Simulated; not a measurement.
# The vacancy V_F in KF (Fm-3m) at charge +1

How does the lattice of KF (Fm-3m) respond to V_F at charge +1, and which states lie at the filling edge? The model is a cell of 54 host atoms with 1 F taken out.

Calculated with an electronic-structure code; plane-wave PAW DFT, PBEsol and HSE06; relaxation and single points of a defect supercell at fixed charge in a uniform background.

## (1) The starting structure

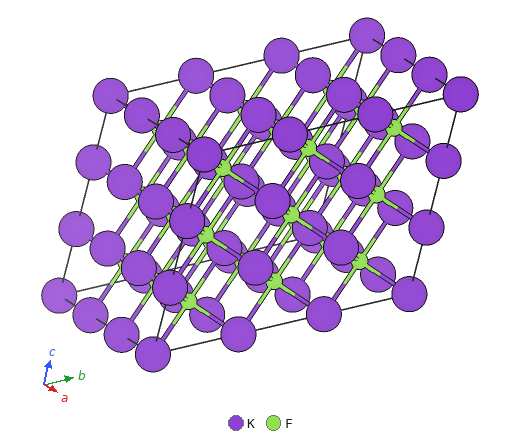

The cell as given, slightly off an axis (potassium purple, fluorine green). Bonds to atoms that aren't drawn are left out. Some periodic images of atoms are drawn too.

The cell holds 53 atoms: 27 K and 26 F. Cell: a = 11.262 Å, b = 11.262 Å, c = 11.262 Å, α = 60.0°, β = 60.0°, γ = 60.0°. It derives from KF (space group Fm-3m). Nearest the centre at fractional (0.500, 0.500, 0.500): K28 at 2.65 Å, K32 at 2.65 Å, K44 at 2.65 Å, K34 at 2.65 Å, K50 at 2.65 Å, K46 at 2.65 Å, F12 at 3.75 Å, F24 at 3.75 Å. The cell carries charge +1.

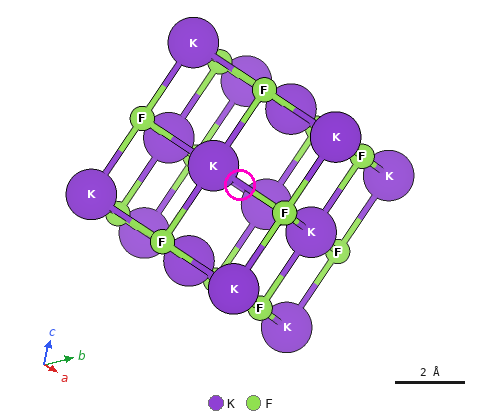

The atoms within 5 Å of the centre. A ring marks the centre wherever it is empty.

Coordinates:

```xyz
53
Lattice="0.0000 7.9632 7.9632 7.9632 0.0000 7.9632 7.9632 7.9632 0.0000" Properties=species:S:1:pos:R:3 pbc="T T T"
K     0.0000    0.0000    0.0000
F     2.6544    2.6544    2.6544
K     2.6544    2.6544    0.0000
F     5.3088    5.3088    2.6544
K     5.3088    5.3088    0.0000
F     7.9632    7.9632    2.6544
K     2.6544    0.0000    2.6544
F     5.3088    2.6544    5.3088
K     5.3088    2.6544    2.6544
F     7.9632    5.3088    5.3088
K     7.9632    5.3088    2.6544
F    10.6177    7.9632    5.3088
K     5.3088    0.0000    5.3088
F     7.9632    2.6544    7.9632
K     7.9632    2.6544    5.3088
F    10.6177    5.3088    7.9632
K    10.6177    5.3088    5.3088
F    13.2721    7.9632    7.9632
K     0.0000    2.6544    2.6544
F     2.6544    5.3088    5.3088
K     2.6544    5.3088    2.6544
F     5.3088    7.9632    5.3088
K     5.3088    7.9632    2.6544
F     7.9632   10.6177    5.3088
K     2.6544    2.6544    5.3088
F     5.3088    5.3088    7.9632
K     5.3088    5.3088    5.3088
K     7.9632    7.9632    5.3088
F    10.6177   10.6177    7.9632
K     5.3088    2.6544    7.9632
F     7.9632    5.3088   10.6177
K     7.9632    5.3088    7.9632
F    10.6177    7.9632   10.6177
K    10.6177    7.9632    7.9632
F    13.2721   10.6177   10.6177
K     0.0000    5.3088    5.3088
F     2.6544    7.9632    7.9632
K     2.6544    7.9632    5.3088
F     5.3088   10.6177    7.9632
K     5.3088   10.6177    5.3088
F     7.9632   13.2721    7.9632
K     2.6544    5.3088    7.9632
F     5.3088    7.9632   10.6177
K     5.3088    7.9632    7.9632
F     7.9632   10.6177   10.6177
K     7.9632   10.6177    7.9632
F    10.6177   13.2721   10.6177
K     5.3088    5.3088   10.6177
F     7.9632    7.9632   13.2721
K     7.9632    7.9632   10.6177
F    10.6177   10.6177   13.2721
K    10.6177   10.6177   10.6177
F    13.2721   13.2721   13.2721
```

Screening for the image-charge correction: ε∞ = 2.02, ε0 = 6.21, from a response run on this crystal (DFPT, PBEsol) at that run's own cell.

The cell's shortest repeat is 11.3 Å.

## (2) Geometry, PBEsol

Random displacements of about 0.05 Å break the site symmetry at the start, so that the relaxation can reach a distorted minimum if there is one. Forces are taken at one point at (¼, ¼, ¼). The cell holds 1 electron fewer than the neutral one, with a uniform background that keeps it neutral on the whole.

qp1.relax/input.yaml

```yaml
crystal:
  lattice:
    - [0.0, 2.6544134, 2.6544134]
    - [2.6544134, 0.0, 2.6544134]
    - [2.6544134, 2.6544134, 0.0]
  atoms:
    - { symbol: K, position: [0.0, 0.0, 0.0] }
    - { symbol: F, position: [0.5, 0.5, 0.5] }
  supercell: [3, 3, 3]
  defects: [{ vacancy: 27 }]
total_charge: 1
basis:
  ecutwfc: 420
  xc_grid: 2
hamiltonian:
  xc: pbesol
  pseudopotentials: { kind: paw, paw: { folder: soft_1 }, xc_functional: pbe }
kpoints:
  mp_grid: { grid: [1, 1, 1], shift: [0.25, 0.25, 0.25] }
scf:
  occupations: { method: fixed }
  max_iter: 60
output:
  forces: true
  charged_corrections:
    epsilon: 2.02
    static_epsilon: 6.21
    defect_position: [0.5, 0.5, 0.5]
relax:
  f_tol: 0.02
  max_steps: 60
  random_displacement: { amplitude: 0.05, seed: 7425 }
checkpoint:
  write: "../qp1.relax.run"
  compress: false
  write_wavefunctions: true
  write_every: 100000
```

Run with:

```
$ dft run input.yaml --threads 4 --pin off --max-ram 14131MiB --backend cpu --events-out ev --progress --plain --runs-dir out
```

Numbers of over 12 decimals in the logs are rounded to 6 here.

The program printed:

```text
[... repeated set-up lines and file paths are left out, and long positions are rounded to six places ...]
Engine: dft, aarch64-unknown-linux-gnu
Pseudopotentials: kind: paw
Pseudopotential: K, paw, valence charge 9, recommended cutoff 420 eV (normal), soft_1/K.paw
Pseudopotential: F, paw, valence charge 7, recommended cutoff 420 eV (normal), soft_1/F.paw
Functional definition: PBEsol
  exchange = pbesol_x
  correlation = pbesol_c
Crystal: 53 atoms, lattice volume = 1009.949 Å³
Basis set: ecut = 420 eV, 19795 PW (Γ), exchange–correlation on 160×160×160 points (8 copies of the dense FFT grid, shifted against one another)
Bands: 265, of which v1, the nominal top of the filled ones, is band 212 counted from 1 (211 counted from 0)
Symmetry: 1 space group operations
k-points: 1
Non-local potential: K, projectors of the file, l = 0: 3, l = 1: 2, l = 2: 2
Non-local potential: F, projectors of the file, l = 0: 2, l = 1: 2, l = 2: 1
PAW form: soft (Blöchl's): semilocal exchange-correlation on the pseudo side does not see the compensation charge
PAW frozen core: K, regenerated for the run's functional, and the local potential with it (the file was generated under x = pbe(κ = 0.804, μ = 0.219515), c = pbe(β = 0.066725))
PAW frozen core: F, regenerated for the run's functional, and the local potential with it (the file was generated under x = pbe(κ = 0.804, μ = 0.219515), c = pbe(β = 0.066725))
PAW one-centre angular grid: K, 110 points (default); XC on 64 Gauss nodes
PAW one-centre angular grid: F, 110 points (default); XC on 64 Gauss nodes
Initial density: superposition of atomic densities (chi_scale 0.1, normalization cell, long waves kept (reshape's long-wave potential 0.41 eV rms))
Initial wavefunctions: pseudopotential atomic-orbital guess
Functional: x = pbesol(κ = 0.804, μ = 0.123457), c = pbesol(β = 0.046)
SCF iter   1: F=—  HF=-61908.197747 eV  |F-HF|=—  |Δ(HF+E_count)|=         —  Δρ=2.15e-1  dr2=4.24e2  ethr=3.10e-3  ⟨swp⟩=6.0  Hψ=765  notcnv=0  defer=51
preconditioner: auto → Resta (q_TF=auto, 2.361 Å⁻¹)  ε∞=3.2  [insulator: Δε(μ)=0.029 eV  Ē_g=15.052 eV  n_scr=228 (ndim 8)  ℏωp=22.5 eV  f_vac=0.000  ε∞_Penn≈3.2]
SCF iter   2: F=—  HF=-61836.604496 eV  |F-HF|=—  |Δ(HF+E_count)|=    7.16e1  Δρ=1.14e-1  dr2=7.31e1  ethr=3.10e-3  ⟨swp⟩=4.0  Hψ=773  notcnv=0  defer=49
SCF iter   3: F=—  HF=-61818.559678 eV  |F-HF|=—  |Δ(HF+E_count)|=    1.80e1  Δρ=2.74e-2  dr2=7.02e0  ethr=3.10e-3  ⟨swp⟩=3.0  Hψ=490  notcnv=0  defer=51
SCF iter   4: F=—  HF=-61817.811104 eV  |F-HF|=—  |Δ(HF+E_count)|=   7.49e-1  Δρ=9.18e-3  dr2=8.11e-1  ethr=1.66e-3  ⟨swp⟩=2.0  Hψ=488  notcnv=0  defer=51
SCF iter   5: F=—  HF=-61817.940635 eV  |F-HF|=—  |Δ(HF+E_count)|=   1.30e-1  Δρ=6.10e-3  dr2=2.28e-1  ethr=1.91e-4  ⟨swp⟩=3.0  Hψ=397  notcnv=0  defer=51
SCF iter   6: F=—  HF=-61817.919957 eV  |F-HF|=—  |Δ(HF+E_count)|=   2.07e-2  Δρ=1.63e-3  dr2=1.98e-2  ethr=5.37e-5  ⟨swp⟩=2.0  Hψ=451  notcnv=0  defer=51
SCF iter   7: F=—  HF=-61817.933003 eV  |F-HF|=—  |Δ(HF+E_count)|=   1.30e-2  Δρ=3.73e-4  dr2=1.80e-3  ethr=4.66e-6  ⟨swp⟩=3.0  Hψ=381  notcnv=0  defer=51
SCF iter   8: F=—  HF=-61817.938270 eV  |F-HF|=—  |Δ(HF+E_count)|=   5.27e-3  Δρ=1.25e-4  dr2=2.45e-4  ethr=4.25e-7  ⟨swp⟩=3.0  Hψ=380  notcnv=0  defer=51
SCF iter   9: F=—  HF=-61817.938480 eV  |F-HF|=—  |Δ(HF+E_count)|=   2.10e-4  Δρ=9.57e-5  dr2=8.25e-5  ethr=5.78e-8  ⟨swp⟩=2.0  Hψ=441  notcnv=0  defer=51
SCF iter  10: F=-61817.938482 eV  HF=-61817.938482 eV  |F-HF|=3.27e-7  |Δ(HF+E_count)|=   2.22e-6  Δρ=3.19e-5  dr2=8.79e-6  ethr=2.36e-9  ⟨swp⟩=2.0  Hψ=885  notcnv=0
SCF 1 converged in 10 iterations: F = -61817.938482 eV  dr2 = 8.79e-6
  greatest PAW one-centre occupation: 0.987 electrons in one spin orbital (limit 2), on the K atom at site 26 (counted from 0), in its partial waves of l = 0
relax step   1: F+E_penalty+E_count = -61817.93848158 eV  Δ(F+E_penalty+E_count) = +0.000e0 eV  max|allowed force component| = 8.247e-1 eV/Å  Δτ_max = 0.0000 Å  (10 SCF iters, dr2 threshold 1.00e-5 eV, accepted)
[... the SCF cycles and remarks between the steps are left out from here to the last step ...]
relax step   2: F+E_penalty+E_count = -61818.65120679 eV  Δ(F+E_penalty+E_count) = -7.127e-1 eV  max|allowed force component| = 2.215e-1 eV/Å  Δτ_max = 0.1949 Å  (7 SCF iters, dr2 threshold 4.25e-5 eV, accepted)
relax step   3: F+E_penalty+E_count = -61818.72479518 eV  Δ(F+E_penalty+E_count) = -7.359e-2 eV  max|allowed force component| = 6.096e-3 eV/Å  Δτ_max = 0.0519 Å  (6 SCF iters, dr2 threshold 3.07e-6 eV, accepted)
iter 1 solved again at ethr=6.44e-10 eV; its pass at ethr=3.10e-3 eV (dr2=2.73e-6 eV) is discarded
SCF iter   1: F=—  HF=-61818.724709 eV  |F-HF|=—  |Δ(HF+E_count)|=         —  Δρ=1.35e-5  dr2=2.73e-6  ethr=6.44e-10  ⟨swp⟩=1.0  Hψ=705  notcnv=0  defer=48
SCF iter   2: F=—  HF=-61818.724794 eV  |F-HF|=—  |Δ(HF+E_count)|=   8.56e-5  Δρ=8.20e-6  dr2=1.32e-6  ethr=6.44e-10  ⟨swp⟩=2.0  Hψ=365  notcnv=0  defer=48
SCF iter   3: F=—  HF=-61818.724796 eV  |F-HF|=—  |Δ(HF+E_count)|=   1.54e-6  Δρ=5.24e-6  dr2=1.89e-7  ethr=3.12e-10  ⟨swp⟩=2.0  Hψ=376  notcnv=0  defer=48
SCF iter   4: F=-61818.724796 eV  HF=-61818.724796 eV  |F-HF|=6.74e-9  |Δ(HF+E_count)|=   3.71e-9  Δρ=1.51e-6  dr2=1.09e-8  ethr=2.36e-11  ⟨swp⟩=3.0  Hψ=693  notcnv=0
SCF 4 converged in 4 iterations: F = -61818.724796 eV  dr2 = 1.09e-8
relax step   4: F+E_penalty+E_count = -61818.72479579 eV  Δ(F+E_penalty+E_count) = -6.074e-7 eV  max|allowed force component| = 6.130e-3 eV/Å  Δτ_max = 0.0000 Å  (4 SCF iters, accepted)
NSCF: frozen V_eff on 1 k-points
the band table was solved once a step of the walk had ended and its energy, with any forces and stress, was formed, with the checks that follow a solve (1124 applications of the Hamiltonian). They found nothing against the state; [...]
SCF converged after 4 iterations
Free energy (F): -61818.724796 eV
Harris-Foulkes:  -61818.724796 eV  (|F-HF|=6.74e-9)
Internal energy: -61818.724796 eV  (E = F + TS)
E sigma→0 (E₀):  -61818.724796 eV
Fermi energy:    1.489869 eV
--- Per-component energies (eV) ---
  E_band       = -3303.263568
  E_kinetic    = 12030.375948
  E_local      = -29969.146463  (includes V_loc(G=0)·N_el)
  E_nonlocal   = 2635.683528
  E_hartree    = 10847.227587
  E_xc         = -5608.228365
  E_vxc        = -7010.536469  (∫ρ·V_xc dr)
  E_paw        = -25717.075666  (= ΣΔE_a)
  E_vpaw       = -2684.117612  (= ΣTr[D̂ρ^β])
  E_aug_tail   = 0.018002  (compensation charges beyond the density's cutoff)
  E_ewald      = -26041.595778
  E_core_change = 4.016412  (= ΣΔE_core)
  E_smearing   = -0.000000  (= −TS)
  E_closure    = 0.000000  (closes the sum)
  E_deformation_potential = 12.965376  (in the stress; not in F)
  Σ components = -61818.724796   (vs F -61818.724796, Δ=0.00e0)
--- Forces (eV/Å), atoms counted from 1 ---
  atom   1  K     -0.00170456     0.00190689    -0.00081128
  atom   2  F     -0.00053882     0.00043230     0.00028614
  [... 9 atoms left out ...]
  atom  12  F      0.00152298     0.00176845    -0.00158550
  [... 3 atoms left out ...]
  atom  16  F      0.00048842    -0.00010607     0.00053615
  [... 11 atoms left out ...]
  atom  28  K      0.00149623    -0.00111359    -0.00156100
  atom  29  F     -0.00124770    -0.00141905     0.00196858
  [... 1 atom left out ...]
  atom  31  F     -0.00269011    -0.00089595    -0.00082198
  atom  32  K      0.00215119    -0.00053033     0.00002848
  [... 1 atom left out ...]
  atom  34  K      0.00228072     0.00255426     0.00028224
  [... 9 atoms left out ...]
  atom  44  K     -0.00197367    -0.00007949    -0.00145965
  [... 1 atom left out ...]
  atom  46  K     -0.00150657     0.00204091    -0.00212797
  [... 3 atoms left out ...]
  atom  50  K     -0.00202501     0.00066576     0.00139896
  [... 3 atoms left out ...]
  max |Σ_I F_I| component: 1.28e-5 eV/Å
--- Charged-cell corrections in eV (Makov–Payne, q = +1.000 e, ε = 6.210) ---
  F (periodic)     = -61818.724796  (uncorrected; the corrections below are reported, never added to it)
  E_corr1          = +0.333762  (monopole, q²α_M/2εL)
  F Makov-Payne    = -61818.391034  (F + E_corr1; no measured alignment; for a localised charge, not one spread in a band: unchecked)
  no potential alignment in this run, which stands beside a crystal: run the host's input off dft write-host-input, and read the two finished runs by dft place-levels (neither reads a slab, a wire or a sheet, whose cell leaves a vacuum)
--- Band table (eV) ---
  k-point 0: bands = ["-24.6108", "-24.5919", "-24.5903", "-24.5898", [... 257 left out ...] "11.8585", "11.9573", "11.9634", "11.9635"]
--- Relaxed structure (4 steps of the walk, 4 accepted, 0 SCFs on fresh bases) ---
  F+E_penalty+E_count = -61818.72479579 eV   max|allowed force component| = 6.130e-3 eV/Å
  atoms:
    - { symbol: K, position: [-0.000395, 0.000431, -0.000439] }
    - { symbol: F, position: [0.165863, 0.166642, 0.165843] }
    [... 9 atoms left out ...]
    - { symbol: F, position: [0.173050, 0.500284, 0.826128] }
    [... 3 atoms left out ...]
    - { symbol: F, position: [0.172767, 0.827120, 0.499550] }
    [... 11 atoms left out ...]
    - { symbol: K, position: [0.321764, 0.321828, 0.677745] }
    - { symbol: F, position: [0.499564, 0.500332, 0.826547] }
    [... 1 atom left out ...]
    - { symbol: F, position: [0.499617, 0.827139, 0.172953] }
    - { symbol: K, position: [0.321393, 0.678427, 0.321378] }
    [... 1 atom left out ...]
    - { symbol: K, position: [0.321385, 0.678658, 0.677650] }
    [... 9 atoms left out ...]
    - { symbol: K, position: [0.677972, 0.322186, 0.321346] }
    [... 1 atom left out ...]
    - { symbol: K, position: [0.677882, 0.322261, 0.677861] }
    [... 3 atoms left out ...]
    - { symbol: K, position: [0.677862, 0.678656, 0.321468] }
    [... 3 atoms left out ...]
```

Wall time 49 s (4 threads of Arm Neoverse V1, shared host); peak memory 1.7 GiB.

Relaxation path:

```csv
step,energy less that of the first step (eV),largest force component (eV/Å)
1,0.0000,0.8247
2,-0.7127,0.2215
3,-0.7863,0.0061
4,-0.7863,0.0061
```

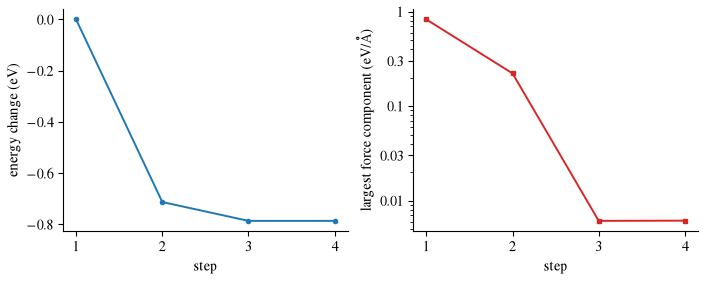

Energy and largest force along the relaxation.

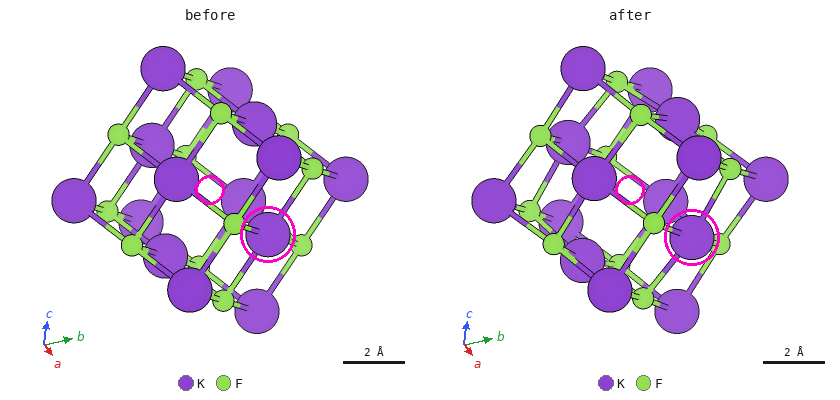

Before and after: the atoms that start within 5 Å of the centre. K50, which moves most, is ringed if it is among them. A ring with no atom in it marks the empty centre.

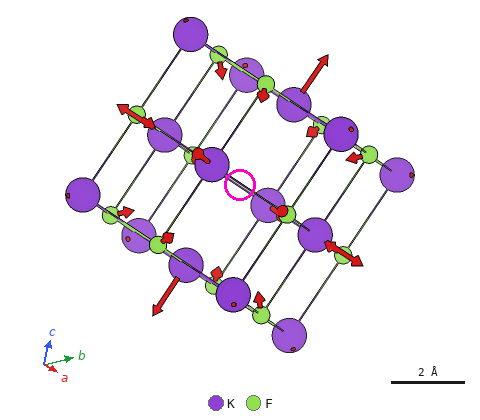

Displacements in the relaxation from the typed sites near the centre, exaggerated, the mean shift taken out; the longest in the cell stands for 0.18 Å. A ring marks the centre wherever it is empty.

The atoms that moved most (Å, from the sites as typed, ahead of the random displacement, the mean shift of all atoms taken out):

```csv
atom,dx,dy,dz,length
K50,0.002,0.000,0.185,0.185
K32,-0.001,-0.185,-0.001,0.185
K46,0.002,0.184,0.001,0.184
K34,0.184,-0.002,0.001,0.184
K28,-0.003,0.002,-0.183,0.183
K44,-0.183,0.000,0.002,0.183
F12,-0.054,-0.001,0.053,0.076
F39,0.054,-0.053,0.001,0.076
```

The largest force component ends at 0.0061 eV/Å, within the tolerance of 0.02 eV/Å. The energy fell by 0.79 eV, counted from the randomly displaced start.

The atoms nearest to the centre after the run:

```csv
atom,distance (Å)
K46,2.833
K34,2.837
K28,2.838
K44,2.839
K50,2.839
K32,2.845
F39,3.675
F29,3.677
F12,3.677
F24,3.679
F45,3.680
F43,3.683
F33,3.683
F31,3.684
F22,3.684
F26,3.684
```

(Continued in part 2 of 2.)

[Logs are printed without paths, hosts, clocks, repeated set-up lines and the standing remarks that a program may print on its own settings, such as how far it seeks lower states.]

[Hosts, paths, dates, database ids (printed as entryN), source tags and the programs' standing remarks are cut or masked in the printed files.]

[A defect's name tells the site on which it was built; relaxed atoms can leave that site.]

[For some hosts the program warned that the k-mesh of the response run may be too coarse for force constants and the static dielectric constant; such warnings are not shown here.]
